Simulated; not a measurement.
**Geometry relaxation of SiH5O2 (charge −1)**

The run: geometry relaxation of SiH5O2, charge −1. Method and program: RKS PBE-D4/def2-SVPD.

Figures and captions count atoms from 1; the log counts them from 0 in places.

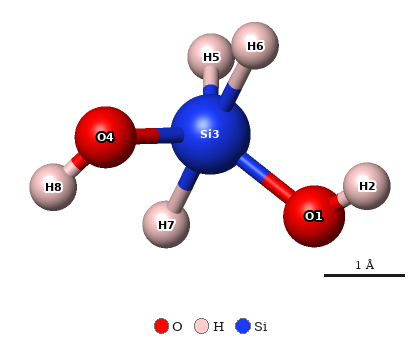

The structure as given in the input (ball-and-stick view, seen on its broad side; atoms are numbered from 1 in the order of the input). Bond lengths as drawn: H–O 0.95 Å, H–Si 1.51 to 1.58 Å and O–Si 1.69 Å.

### Results in brief

- outcome: converged
- total energy: −12041.5115 eV
- mean-field energy: −12041.3740 eV
- dispersion energy: −0.1375 eV
- SCF solution under orbital rotations: stable
- largest force (length of the vector) at the end: 0.009 eV/Å
- hardware: 4 threads of Arm Neoverse V1, 23 GiB of memory available, shared host
- wall time: 7 s (CPU time 24 s)
- peak memory: 0.14 GiB

### Input file
```yaml
crystal:
  periodic: [false, false, false]
  atoms:
    - {symbol: O, position_ang: [-0.882100, 0.183600, -1.281600]}
    - {symbol: H, position_ang: [-0.625000, 0.953100, -1.782700]}
    - {symbol: Si, position_ang: [-0.124200, 0.117100, 0.225300]}
    - {symbol: O, position_ang: [1.365800, -0.653700, 0.401600]}
    - {symbol: H, position_ang: [-0.781600, 0.757400, 1.428800]}
    - {symbol: H, position_ang: [0.732500, 1.426100, -0.020600]}
    - {symbol: H, position_ang: [-0.964900, -1.199500, 0.440400]}
    - {symbol: H, position_ang: [1.279400, -1.584000, 0.588700]}
basis:
  gaussian: {orbitals: def2-SVPD}
total_charge: -1
hamiltonian: {xc: pbe, dispersion: d4}
relax: {f_tol: 0.03, max_steps: 250}
```

Run as:
```bash
dft run in.yaml --threads 4 --pin off --events-out ev --progress --plain --max-ram 9574MiB
```

### What the program printed
```
Functional definition: PBE
  name "PBE"
  cite "Perdew, Burke & Ernzerhof, Phys. Rev. Lett. 77, 3865 (1996) doi:10.1103/PhysRevLett.77.3865"
  parent pbe
  parameter kappa = 0.804
  parameter beta = 0.06672455060314922
  exchange = pbe_x(kappa = kappa, mu = beta*pi^2/3)
  correlation = pbe_c(beta = beta)
918 factors; their error is unknown
mean field evaluation 1: about -12038.6275 eV, gradient 3.5e1 eV
mean field evaluation 2: about -12032.1689 eV, gradient 7.0e1 eV
mean field evaluation 4: about -12041.1307 eV, gradient 9.4e-1 eV
mean field evaluation 8: about -12041.1338 eV, gradient 4.1e-2 eV
mean field evaluation 16: about -12041.1068 eV, gradient 4.9e-5 eV
mean field -12041.10678890 eV, -442.5025127366 hartree, gradient 4.9e-5 eV, S^2 0.000000; 0 other end points of the search recorded, 0 dependent functions left out
the calculation of the forces begins
reference -12041.10683413 eV, -442.5025143989 hartree; 18, 18 occupied and 92, 92 virtual orbitals, 918 factors
relax step   1: F+E_penalty+E_count = -12041.24879364 eV  Δ(F+E_penalty+E_count) = +0.000e0 eV  max|allowed force component| = 1.777e0 eV/Å  Δτ_max = 0.0000 Å  (25 SCF iters, accepted)
these checks for a lower state are left out or cut short: starts, cluster_reference, orbital_swaps, neighbouring_geometries, increment
918 factors; their error is unknown
mean field -12041.25764510 eV, -442.5080565997 hartree, gradient 7.8e-6 eV, S^2 0.000000; 0 other end points of the search recorded, 0 dependent functions left out
the calculation of the forces begins
reference -12041.25769060 eV, -442.5080582721 hartree; 18, 18 occupied and 92, 92 virtual orbitals, 918 factors
relax step   2: F+E_penalty+E_count = -12041.39865660 eV  Δ(F+E_penalty+E_count) = -1.499e-1 eV  max|allowed force component| = 1.334e0 eV/Å  Δτ_max = 0.1115 Å  (30 SCF iters, accepted)
these checks for a lower state are left out or cut short: starts, cluster_reference, orbital_swaps, neighbouring_geometries, increment
918 factors; their error is unknown
mean field -12041.32321907 eV, -442.5104663988 hartree, gradient 8.0e-6 eV, S^2 0.000000; 0 other end points of the search recorded, 0 dependent functions left out
the calculation of the forces begins
reference -12041.32326486 eV, -442.5104680816 hartree; 18, 18 occupied and 92, 92 virtual orbitals, 918 factors
relax step   3: F+E_penalty+E_count = -12041.46303223 eV  Δ(F+E_penalty+E_count) = -6.438e-2 eV  max|allowed force component| = 6.504e-1 eV/Å  Δτ_max = 0.0358 Å  (28 SCF iters, accepted)
these checks for a lower state are left out or cut short: starts, cluster_reference, orbital_swaps, neighbouring_geometries, increment
918 factors; their error is unknown
mean field evaluation 32: about -12041.3899 eV, gradient 1.7e-1 eV
mean field -12041.36483175 eV, -442.5119956368 hartree, gradient 1.4e-5 eV, S^2 0.000000; 0 other end points of the search recorded, 0 dependent functions left out
the calculation of the forces begins
reference -12041.36487717 eV, -442.5119973057 hartree; 18, 18 occupied and 92, 92 virtual orbitals, 918 factors
relax step   4: F+E_penalty+E_count = -12041.50302787 eV  Δ(F+E_penalty+E_count) = -4.000e-2 eV  max|allowed force component| = 2.188e-1 eV/Å  Δτ_max = 0.0956 Å  (29 SCF iters, accepted)
these checks for a lower state are left out or cut short: starts, cluster_reference, orbital_swaps, neighbouring_geometries, increment
918 factors; their error is unknown
mean field -12041.37249916 eV, -442.5122774087 hartree, gradient 9.6e-6 eV, S^2 0.000000; 0 other end points of the search recorded, 0 dependent functions left out
the calculation of the forces begins
reference -12041.37254475 eV, -442.5122790840 hartree; 18, 18 occupied and 92, 92 virtual orbitals, 918 factors
relax step   5: F+E_penalty+E_count = -12041.51043282 eV  Δ(F+E_penalty+E_count) = -7.405e-3 eV  max|allowed force component| = 5.295e-2 eV/Å  Δτ_max = 0.0207 Å  (29 SCF iters, accepted)
these checks for a lower state are left out or cut short: starts, cluster_reference, orbital_swaps, neighbouring_geometries, increment
918 factors; their error is unknown
mean field -12041.37322615 eV, -442.5123041250 hartree, gradient 9.5e-6 eV, S^2 0.000000; 0 other end points of the search recorded, 0 dependent functions left out
the calculation of the forces begins
reference -12041.37327174 eV, -442.5123058007 hartree; 18, 18 occupied and 92, 92 virtual orbitals, 918 factors
relax step   6: F+E_penalty+E_count = -12041.51093594 eV  Δ(F+E_penalty+E_count) = -5.031e-4 eV  max|allowed force component| = 4.617e-2 eV/Å  Δτ_max = 0.0148 Å  (29 SCF iters, accepted)
these checks for a lower state are left out or cut short: starts, cluster_reference, orbital_swaps, neighbouring_geometries, increment
918 factors; their error is unknown
mean field -12041.37396417 eV, -442.5123312467 hartree, gradient 9.3e-6 eV, S^2 0.000000; 0 other end points of the search recorded, 0 dependent functions left out
the calculation of the forces begins
reference -12041.37400983 eV, -442.5123329248 hartree; 18, 18 occupied and 92, 92 virtual orbitals, 918 factors
relax step   7: F+E_penalty+E_count = -12041.51146578 eV  Δ(F+E_penalty+E_count) = -5.298e-4 eV  max|allowed force component| = 6.428e-3 eV/Å  Δτ_max = 0.0134 Å  (29 SCF iters, accepted)
918 factors; their error is unknown
mean field evaluation 64: about -12041.3957 eV, gradient 1.2e0 eV
```

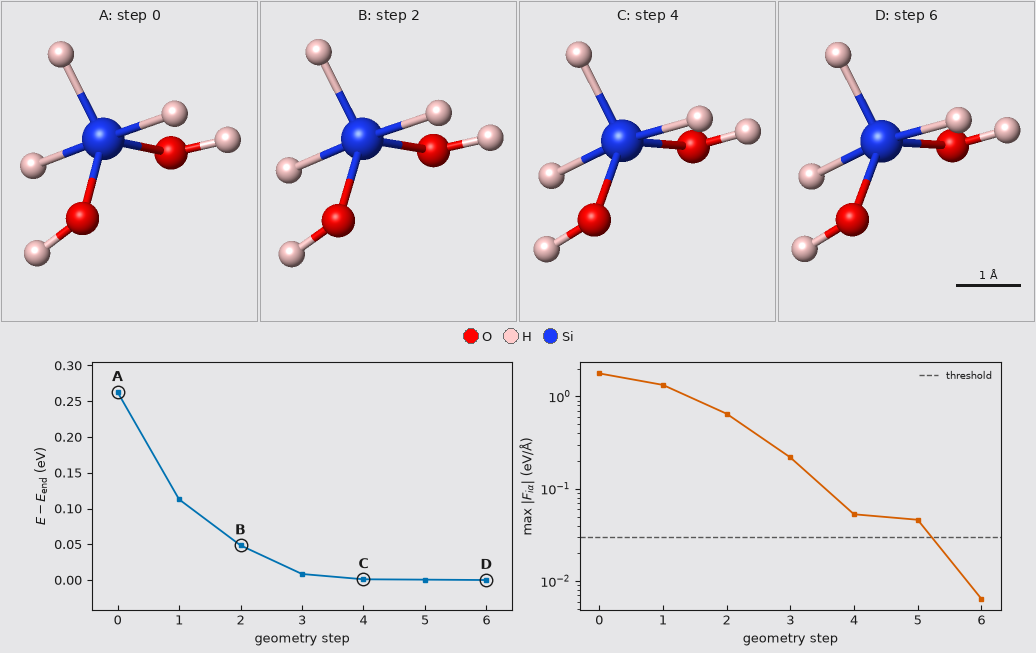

Frames of the relaxation (ball-and-stick view, seen at a tilt) above the curves, on which the letters mark them (the first geometry is step 0 here and step 1 in the log).

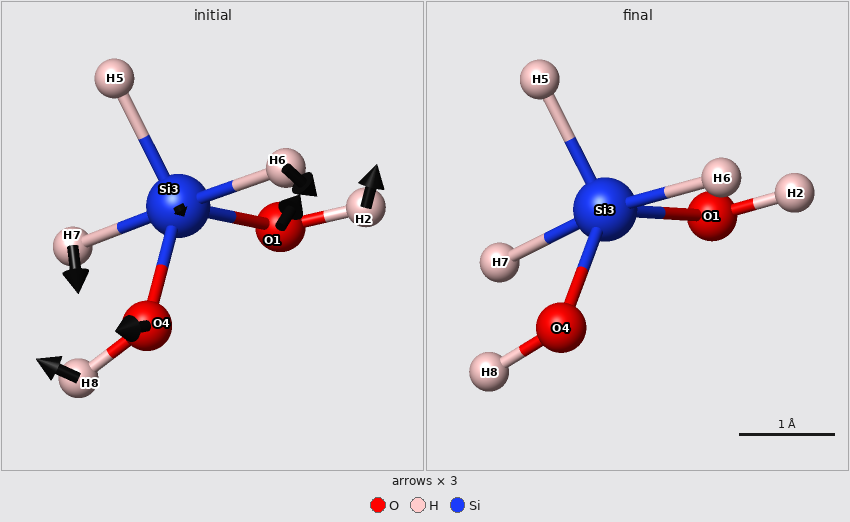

Before (left) and after (right) the relaxation, at one scale (ball-and-stick view, seen at a tilt). The black arrows give the displacements, magnified 3 times. The energy falls by 0.263 eV in 6 geometry steps. Largest force component: 1.8 eV/Å at the start, 0.0064 eV/Å at the end. The largest moves after the best rigid fit, 0.18 Å, are those of H6 and H7. Largest moves by element: H 0.18 Å, O 0.17 Å, Si 0.04 Å. Distances before and after: O1–Si3 1.688 → 1.784 Å, Si3–H5 1.513 → 1.546 Å, O1–H2 0.954 → 0.974 Å. Among the angles that change: O1–Si3–O4 120.5° → 130.9°, H6–Si3–H7 178.7° → 171.0°, Si3–O4–H8 112.7° → 105.2°. (Atoms are counted from 1 in the order of the input.)

```
mean field -12041.37396417 eV, -442.5123312467 hartree, gradient 1.3e-5 eV, S^2 0.000000; 1 other end points of the search recorded, 0 dependent functions left out
the calculation of the forces begins
reference -12041.37400983 eV, -442.5123329248 hartree; 18, 18 occupied and 92, 92 virtual orbitals, 918 factors
Total energy: -12041.51151144 eV, -442.5173860157 hartree
Atom 0 at    -1.016445     0.275965    -1.332107 Å, force     0.001363    -0.000247     0.004959 eV/Å
Atom 1 at    -0.680670     1.095616    -1.737375 Å, force     0.000498    -0.000575     0.002296 eV/Å
Atom 2 at    -0.104286     0.100809     0.190624 Å, force     0.003655    -0.004394    -0.006428 eV/Å
Atom 3 at     1.453209    -0.697916     0.533844 Å, force    -0.004055     0.004113    -0.000018 eV/Å
Atom 4 at    -0.777391     0.750870     1.420745 Å, force    -0.000692     0.000946     0.001508 eV/Å
Atom 5 at     0.735853     1.390846    -0.188296 Å, force    -0.000598    -0.004229    -0.000100 eV/Å
Atom 6 at    -0.835725    -1.294216     0.370787 Å, force     0.001792     0.002411    -0.001994 eV/Å
Atom 7 at     1.225354    -1.621874     0.741679 Å, force    -0.001964     0.001975    -0.000223 eV/Å
Dipole moment:     0.069942    -0.067495    -0.127871 e Å
```

### Trajectory as extended XYZ (Å, eV, eV/Å), 7 frames, from step=1 to step=7
```
8
Properties=species:S:1:pos:R:3:forces:R:3 step=1 energy=-12041.24879
O    -0.8821    0.1836   -1.2816   -1.1822  -0.5365  -1.1696
H    -0.6250    0.9531   -1.7827    0.4033   0.8775  -0.4385
Si   -0.1242    0.1171    0.2253   -0.4587   0.5053   0.8397
O     1.3658   -0.6537    0.4016    1.7773   0.0335   0.1462
H    -0.7816    0.7574    1.4288   -0.2774   0.2586   0.4972
H     0.7325    1.4261   -0.0206   -0.0520   0.3246  -0.2688
H    -0.9649   -1.1995    0.4404    0.0677  -0.4253   0.1970
H     1.2794   -1.5840    0.5887   -0.2778  -1.0376   0.1968
8
Properties=species:S:1:pos:R:3:forces:R:3 step=2 energy=-12041.39866
O    -0.8908    0.2295   -1.3056   -0.8777  -0.3166  -0.9375
H    -0.5972    1.0132   -1.7938    0.1904   0.1767   0.1186
Si   -0.1243    0.1181    0.2259   -0.3162   0.3248   0.5497
O     1.3723   -0.6957    0.4254    1.3340  -0.0918   0.1423
H    -0.7946    0.7674    1.4537   -0.0598   0.0616   0.1118
H     0.6745    1.4691   -0.1056    0.1158  -0.0652   0.0879
H    -0.8885   -1.2637    0.4873   -0.1105   0.0298  -0.0971
H     1.2486   -1.6377    0.6127   -0.2760  -0.1192   0.0243
8
Properties=species:S:1:pos:R:3:forces:R:3 step=3 energy=-12041.46303
O    -0.9218    0.2314   -1.3234   -0.4312  -0.0695  -0.4810
H    -0.6105    1.0211   -1.8015    0.0918  -0.0123   0.1940
Si   -0.1243    0.1188    0.2257   -0.1489   0.1432   0.2526
O     1.4030   -0.6978    0.4398    0.6504  -0.1134   0.1247
H    -0.7993    0.7725    1.4632    0.0108  -0.0105  -0.0210
H     0.6929    1.4640   -0.1030   -0.0058  -0.1594   0.0397
H    -0.8978   -1.2677    0.4710    0.0315   0.1222  -0.0874
H     1.2577   -1.6422    0.6282   -0.1985   0.0998  -0.0216
8
Properties=species:S:1:pos:R:3:forces:R:3 step=4 energy=-12041.50303
O    -1.0023    0.2689   -1.3287   -0.0939  -0.2140   0.0756
H    -0.6496    1.0761   -1.7337    0.0699   0.1935  -0.0944
Si   -0.1086    0.1043    0.1977    0.0553  -0.0502  -0.0981
O     1.4444   -0.6958    0.5197    0.0821   0.2188  -0.0571
H    -0.7751    0.7490    1.4171   -0.0697   0.0657   0.1261
H     0.7273    1.4261   -0.1827   -0.0779  -0.1895   0.0521
H    -0.8484   -1.3105    0.4019    0.0839   0.1874  -0.0593
H     1.2122   -1.6180    0.7086   -0.0497  -0.2117   0.0551
8
Properties=species:S:1:pos:R:3:forces:R:3 step=5 energy=-12041.51043
O    -1.0027    0.2642   -1.3325   -0.0131   0.0143   0.0005
H    -0.6597    1.0818   -1.7360   -0.0076   0.0020  -0.0103
Si   -0.1084    0.1049    0.1980    0.0276  -0.0339  -0.0529
O     1.4490   -0.6956    0.5159    0.0073  -0.0032   0.0196
H    -0.7804    0.7536    1.4266   -0.0125   0.0139   0.0232
H     0.7278    1.4064   -0.1798   -0.0304  -0.0436   0.0204
H    -0.8425   -1.2954    0.3890    0.0199   0.0527  -0.0024
H     1.2169   -1.6197    0.7189    0.0088  -0.0021   0.0020
8
Properties=species:S:1:pos:R:3:forces:R:3 step=6 energy=-12041.51094
O    -1.0127    0.2744   -1.3296   -0.0185  -0.0298  -0.0203
H    -0.6695    1.0884   -1.7390    0.0024   0.0183   0.0001
Si   -0.1054    0.1016    0.1924   -0.0105   0.0122   0.0175
O     1.4497   -0.6963    0.5307    0.0357   0.0079  -0.0114
H    -0.7777    0.7512    1.4216   -0.0069   0.0066   0.0124
H     0.7317    1.4002   -0.1858   -0.0113  -0.0462   0.0119
H    -0.8388   -1.2972    0.3807    0.0166   0.0415  -0.0204
H     1.2226   -1.6222    0.7289   -0.0074  -0.0107   0.0101
8
Properties=species:S:1:pos:R:3:forces:R:3 step=7 energy=-12041.51147
O    -1.0164    0.2760   -1.3321    0.0014  -0.0002   0.0050
H    -0.6807    1.0956   -1.7374    0.0005  -0.0006   0.0023
Si   -0.1043    0.1008    0.1906    0.0037  -0.0044  -0.0064
O     1.4532   -0.6979    0.5338   -0.0041   0.0041   0.0000
H    -0.7774    0.7509    1.4207   -0.0007   0.0009   0.0015
H     0.7359    1.3908   -0.1883   -0.0006  -0.0042  -0.0001
H    -0.8357   -1.2942    0.3708    0.0018   0.0024  -0.0020
H     1.2254   -1.6219    0.7417   -0.0020   0.0020  -0.0002
```
